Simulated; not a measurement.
**CH7GaO2Si: single points with varied inputs**

How do the results and run time of CH7GaO2Si respond when the settings are drawn wide?

Program: an electronic-structure code, Gaussian basis. Level of theory: the settings change from run to run. These are calculated values, not measurements.

### Step 1. The relaxed structure

The geometry comes from an earlier relaxation with PBE0-D4 in a triple-zeta def2 set; it is a stationary point, not always the lowest conformer.

12 atoms, charge 0, spin multiplicity 1.

Atoms are counted from 1 here; the program's logs count them from 0.

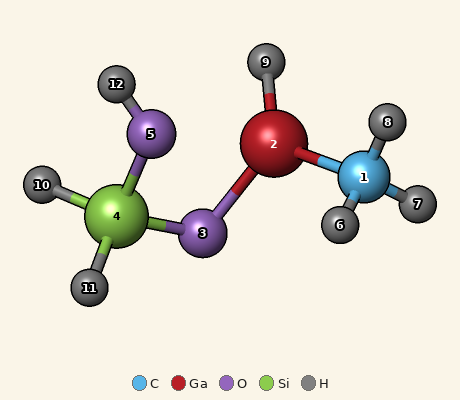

The structure; carbon blue, gallium red, oxygen purple, silicon green, hydrogen grey; atoms are numbered from 1 in the order of the file.

### Step 2. wB97X/6-31G

This run has charge -1, multiplicity 2, restricted open-shell orbitals, atoms shaken by 0.15 Å, high accuracy.

File in.yaml:

```yaml
crystal:
  periodic: [false, false, false]
  atoms:
    - {symbol: C, position_ang: [-2.282394, -0.565105, 0.791459]}
    - {symbol: Ga, position_ang: [0.114364, 0.204289, 1.158508]}
    - {symbol: O, position_ang: [1.195743, -1.048923, 0.343374]}
    - {symbol: Si, position_ang: [1.758523, -0.406775, -0.935563]}
    - {symbol: O, position_ang: [0.421549, 1.219438, -1.055218]}
    - {symbol: H, position_ang: [-2.120325, -0.918094, 0.145682]}
    - {symbol: H, position_ang: [-1.992314, -1.255838, 1.716449]}
    - {symbol: H, position_ang: [-2.746194, 0.565892, 0.961374]}
    - {symbol: H, position_ang: [0.758419, 1.439216, 1.995817]}
    - {symbol: H, position_ang: [2.957213, 0.201072, -1.192745]}
    - {symbol: H, position_ang: [1.548729, -1.146557, -2.238508]}
    - {symbol: H, position_ang: [0.968202, 1.846114, -1.390201]}
basis:
  gaussian: {orbitals: 6-31G}
total_charge: -1
magnetization: {spin_polarized: false, initial_magnetization: 1}
hamiltonian: {xc: {name: wB97X}}
accuracy: high
```

Run with:

```bash
> dft run in.yaml --threads 4 --pin off --events-out ev --progress --plain --max-ram 10444MiB
```

Output:

```text
Functional definition: wB97X
  name "wB97X"
  cite "Chai & Head-Gordon, J. Chem. Phys. 128, 084106 (2008) doi:10.1063/1.2834918"
  cite "Becke, J. Chem. Phys. 107, 8554 (1997) doi:10.1063/1.475007"
  parameter omega = 0.3/bohr
  parameter cx = 0.157706
  parameter cx1 = 0.726479
  parameter cx2 = 1.04760
  parameter cx3 = -5.70635
  parameter cx4 = 13.2794
  parameter css1 = -4.33879
  parameter css2 = 18.2308
  parameter css3 = -31.7430
  parameter css4 = 17.2901
  parameter cos1 = 2.37031
  parameter cos2 = -11.3995
  parameter cos3 = 6.58405
  parameter cos4 = -3.78132
  # The coefficients of nought are those of the uniform gas.
  exchange = spin_sum(e_x_unif_sr(omega)*poly(b97_u_x, 1 - cx, cx1, cx2, cx3, cx4)) + cx*exact_x_sr(omega)
      + exact_x_lr(omega)
  correlation = spin_sum(e_c_pw_same_spin*poly(b97_u_same, 1, css1, css2, css3, css4))
      + integral(e_c_pw_opposite_spin*poly(b97_u_opposite, 1, cos1, cos2, cos3, cos4))
1924 factors; integrals over basis functions are off by at most 5.2e-9 eV
436 factors; integrals over basis functions are off by at most 2.1e-9 eV
mean field evaluation 1: about -65474.4654 eV, gradient 5.2e1 eV
mean field evaluation 2: about -65474.5868 eV, gradient 5.2e1 eV
mean field evaluation 4: about -65481.2232 eV, gradient 3.7e0 eV
mean field evaluation 8: about -65481.3312 eV, gradient 5.9e-1 eV
mean field evaluation 16: about -65481.3542 eV, gradient 4.6e-2 eV
mean field evaluation 32: about -65481.3543 eV, gradient 1.3e-4 eV
mean field -65481.35429609 eV, -2406.3953855251 hartree, gradient 6.7e-8 eV, S^2 0.750000; 6 other end points of the search recorded, 0 dependent functions left out
reference -65481.35429371 eV, -2406.3953854377 hartree; 38, 37 occupied and 45, 46 virtual orbitals, 1924 factors
Total energy: -65481.35429371 eV, -2406.3953854377 hartree
```

It took 40 s on 4 threads of Arm Neoverse V2, shared host; peak memory 1.1 GiB.

### Step 3. BLYP/def2-TZVPP

Set apart from the defaults: high accuracy, the search for lower states set to full.

File in.yaml:

```yaml
crystal:
  periodic: [false, false, false]
  atoms:
    - {symbol: C, position_ang: [-1.945865, -0.310509, 0.914929]}
    - {symbol: Ga, position_ang: [-0.065261, 0.211566, 1.024451]}
    - {symbol: O, position_ang: [1.127904, -1.056374, 0.330642]}
    - {symbol: Si, position_ang: [1.577749, -0.420870, -1.067969]}
    - {symbol: O, position_ang: [0.514260, 0.911095, -1.085995]}
    - {symbol: H, position_ang: [-2.133371, -0.851716, -0.013749]}
    - {symbol: H, position_ang: [-2.200939, -0.968997, 1.749321]}
    - {symbol: H, position_ang: [-2.604677, 0.558727, 0.959983]}
    - {symbol: H, position_ang: [0.624670, 1.302083, 1.912936]}
    - {symbol: H, position_ang: [2.963263, 0.117231, -1.140742]}
    - {symbol: H, position_ang: [1.307457, -1.272913, -2.250808]}
    - {symbol: H, position_ang: [0.834789, 1.780658, -1.333020]}
basis:
  gaussian: {orbitals: def2-TZVPP}
hamiltonian: {xc: {name: BLYP}}
accuracy: high
scf: {lower_state_search: full}
output: {forces: true}
```

Same command.

Output, shortened:

```text
Functional definition: BLYP
  name "BLYP"
  cite "Becke, Phys. Rev. A 38, 3098 (1988) doi:10.1103/PhysRevA.38.3098"
  cite "Lee, Yang & Parr, Phys. Rev. B 37, 785 (1988) doi:10.1103/PhysRevB.37.785"
[...]
4939 factors; integrals over basis functions are off by at most 4.7e-8 eV
[...]
mean field -65507.08424591 eV, -2407.3409437408 hartree, gradient 5.3e-8 eV, S^2 0.000000; 0 other end points of the search recorded, 0 dependent functions left out
[...]
reference -65507.08431453 eV, -2407.3409462624 hartree; 37, 37 occupied and 244, 244 virtual orbitals, 4939 factors
Total energy: -65507.08431453 eV, -2407.3409462624 hartree
Atom 0 at    -1.945865    -0.310509     0.914929 Å, force    -0.268405    -0.089331    -0.014979 eV/Å
Atom 1 at    -0.065261     0.211566     1.024451 Å, force    -0.146488     0.391235     0.482232 eV/Å
Atom 2 at     1.127904    -1.056374     0.330642 Å, force     0.172489    -0.670312     0.386968 eV/Å
Atom 3 at     1.577749    -0.420870    -1.067969 Å, force     0.577933    -0.211800    -0.600543 eV/Å
Atom 4 at     0.514260     0.911095    -1.085995 Å, force    -0.431135     0.085284    -0.120904 eV/Å
Atom 5 at    -2.133371    -0.851716    -0.013749 Å, force    -0.043796    -0.074640    -0.116264 eV/Å
Atom 6 at    -2.200939    -0.968997     1.749321 Å, force    -0.043252    -0.088692     0.114455 eV/Å
Atom 7 at    -2.604677     0.558727     0.959983 Å, force    -0.092317     0.119309     0.009084 eV/Å
Atom 8 at     0.624670     1.302083     1.912936 Å, force     0.059726     0.075994     0.080997 eV/Å
Atom 9 at     2.963263     0.117231    -1.140742 Å, force     0.076547     0.016370    -0.020901 eV/Å
Atom 10 at     1.307457    -1.272913    -2.250808 Å, force     0.000969    -0.046356    -0.060603 eV/Å
Atom 11 at     0.834789     1.780658    -1.333020 Å, force     0.137729     0.492938    -0.139542 eV/Å
Dipole moment:    -0.054800     0.407698    -0.241611 e Å
```

It took 19 s on 4 threads of Arm Neoverse V2, shared host; peak memory 2.2 GiB.

Largest force 0.860 eV/Å, dipole 2.29 D.

### Step 4. RPBE/cc-pVTZ

Options: D3(BJ) dispersion.

Changes to in.yaml since step 3:

```diff
@@ -16,6 +16,4 @@
 basis:
-  gaussian: {orbitals: def2-TZVPP}
-hamiltonian: {xc: {name: BLYP}}
-accuracy: high
-scf: {lower_state_search: full}
+  gaussian: {orbitals: cc-pVTZ}
+hamiltonian: {xc: {name: RPBE}, dispersion: d3bj}
 output: {forces: true}
```

Same command.

Output, shortened:

```text
Functional definition: RPBE
  name "RPBE"
  cite "Hammer, Hansen & Nørskov, Phys. Rev. B 59, 7413 (1999) doi:10.1103/PhysRevB.59.7413"
  cite "Perdew, Burke & Ernzerhof, Phys. Rev. Lett. 77, 3865 (1996) doi:10.1103/PhysRevLett.77.3865"
[...]
1556 factors; their error is unknown
[...]
mean field -65503.87004009 eV, -2407.2228238554 hartree, gradient 4.4e-5 eV, S^2 0.000000; 0 other end points of the search recorded, 0 dependent functions left out
[...]
reference -65503.87009173 eV, -2407.2228257532 hartree; 37, 37 occupied and 228, 228 virtual orbitals, 1556 factors
Total energy: -65505.46086858 eV, -2407.2812857242 hartree
Atom 0 at    -1.945865    -0.310509     0.914929 Å, force    -0.060166    -0.023197    -0.008942 eV/Å
Atom 1 at    -0.065261     0.211566     1.024451 Å, force    -0.088514     0.231682     0.060338 eV/Å
Atom 2 at     1.127904    -1.056374     0.330642 Å, force     0.006057    -0.847612     0.805425 eV/Å
Atom 3 at     1.577749    -0.420870    -1.067969 Å, force     0.492622    -0.015322    -0.563014 eV/Å
Atom 4 at     0.514260     0.911095    -1.085995 Å, force    -0.656924     0.280061    -0.086642 eV/Å
Atom 5 at    -2.133371    -0.851716    -0.013749 Å, force    -0.008508    -0.101714    -0.180739 eV/Å
Atom 6 at    -2.200939    -0.968997     1.749321 Å, force    -0.031530    -0.123733     0.166441 eV/Å
Atom 7 at    -2.604677     0.558727     0.959983 Å, force    -0.106382     0.180992     0.013390 eV/Å
Atom 8 at     0.624670     1.302083     1.912936 Å, force     0.079005     0.117677     0.105553 eV/Å
Atom 9 at     2.963263     0.117231    -1.140742 Å, force     0.243019     0.089011    -0.027394 eV/Å
Atom 10 at     1.307457    -1.272913    -2.250808 Å, force    -0.040357    -0.151523    -0.208270 eV/Å
Atom 11 at     0.834789     1.780658    -1.333020 Å, force     0.171677     0.363679    -0.076146 eV/Å
Dipole moment:    -0.062062     0.396286    -0.239612 e Å
```

Run time: 2.7 s. Hardware: 4 threads of Arm Neoverse V2, shared host; peak memory 0.38 GiB.

Largest force 1.169 eV/Å, dipole 2.24 D.

### Step 5. wB97M-V/6-31G*

Set apart from the defaults: unrestricted orbitals.

Changes to in.yaml since step 4:

```diff
@@ -16,4 +16,4 @@
 basis:
-  gaussian: {orbitals: cc-pVTZ}
-hamiltonian: {xc: {name: RPBE}, dispersion: d3bj}
-output: {forces: true}
+  gaussian: {orbitals: "6-31G*"}
+magnetization: {spin_polarized: true, initial_magnetization: 0}
+hamiltonian: {xc: {name: wB97M-V}}
```

The command is unchanged.

Output, shortened:

```text
Functional definition: wB97M-V
  name "wB97M-V"
  cite "Mardirossian & Head-Gordon, J. Chem. Phys. 144, 214110 (2016) doi:10.1063/1.4952647"
  cite "Becke, J. Chem. Phys. 107, 8554 (1997) doi:10.1063/1.475007"
  cite "Vydrov & Van Voorhis, J. Chem. Phys. 133, 244103 (2010) doi:10.1063/1.3521275"
  # Of w^i u^j: cxij and so on, Table III.
[...]
  gx(w, u) = 1 - cx + cx01*u + cx10*w
  gss(w, u) = css00 + css04*u^4 + css10*w + css20*w^2 + css43*w^4*u^3
  gos(w, u) = cos00 + cos10*w + (cos20 + cos21*u)*w^2 + (cos60 + cos61*u)*w^6
[...]
      + integral(e_c_pw_mod_opposite_spin*gos(b97_w_opposite, b97_u_opposite)) + vv10(b, c)
1093 factors; integrals over basis functions are off by at most 9.0e-4 eV
319 factors; integrals over basis functions are off by at most 3.3e-6 eV
[...]
mean field -65490.36690968 eV, -2406.7265929656 hartree, gradient 4.1e-5 eV, S^2 0.000000; 0 other end points of the search recorded, 0 dependent functions left out
reference -65490.36697136 eV, -2406.7265952325 hartree; 37, 37 occupied and 76, 76 virtual orbitals, 1093 factors
Total energy: -65490.36697136 eV, -2406.7265952325 hartree
```

Run time: 9.5 s. Hardware: 4 threads of Arm Neoverse V2, shared host; peak memory 0.68 GiB.

⟨S²⟩ 0.000.

### Step 6. B2PLYP/cc-pVDZ

Options: coordinates scaled by 0.92, density fitting with cc-pVTZ-jkfit.

File in.yaml:

```yaml
crystal:
  periodic: [false, false, false]
  atoms:
    - {symbol: C, position_ang: [-1.790196, -0.285668, 0.841735]}
    - {symbol: Ga, position_ang: [-0.060040, 0.194641, 0.942495]}
    - {symbol: O, position_ang: [1.037672, -0.971864, 0.304191]}
    - {symbol: Si, position_ang: [1.451529, -0.387201, -0.982532]}
    - {symbol: O, position_ang: [0.473119, 0.838207, -0.999115]}
    - {symbol: H, position_ang: [-1.962701, -0.783579, -0.012649]}
    - {symbol: H, position_ang: [-2.024864, -0.891477, 1.609375]}
    - {symbol: H, position_ang: [-2.396302, 0.514029, 0.883185]}
    - {symbol: H, position_ang: [0.574697, 1.197916, 1.759901]}
    - {symbol: H, position_ang: [2.726202, 0.107852, -1.049483]}
    - {symbol: H, position_ang: [1.202861, -1.171080, -2.070743]}
    - {symbol: H, position_ang: [0.768006, 1.638205, -1.226378]}
basis:
  gaussian: {orbitals: cc-pVDZ, fitting: {mean_field: cc-pVTZ-jkfit}}
hamiltonian: {xc: {name: B2PLYP}}
```

Same command.

Output, shortened:

```text
Functional definition: B2PLYP
  name "B2PLYP"
  cite "Grimme, J. Chem. Phys. 124, 034108 (2006) doi:10.1063/1.2148954"
  cite "Becke, Phys. Rev. A 38, 3098 (1988) doi:10.1103/PhysRevA.38.3098"
  cite "Lee, Yang & Parr, Phys. Rev. B 37, 785 (1988) doi:10.1103/PhysRevB.37.785"
[...]
775 factors; integrals over basis functions are off by at most 1.0e-1 eV
[...]
mean field -65473.89613558 eV, -2406.1213031817 hartree, gradient 4.5e-6 eV, S^2 0.000000; 0 other end points of the search recorded, 0 dependent functions left out
17 core orbitals not correlated: weight in the atoms' cores, before any rotation towards them, 1.000 or more for the frozen orbitals, at most 0.000 for the correlated occupied ones
reference -65473.89631475 eV, -2406.1213097662 hartree; 20, 20 occupied and 85, 85 virtual orbitals, 775 factors
second order -23.03301517 eV of doubles, -0.00000000 eV of singles
Total energy: -65480.11522885 eV, -2406.3498506440 hartree
```

Run time: 1.8 s. Hardware: 4 threads of Arm Neoverse V2, shared host.

(Part 1 of 2 ends here.)
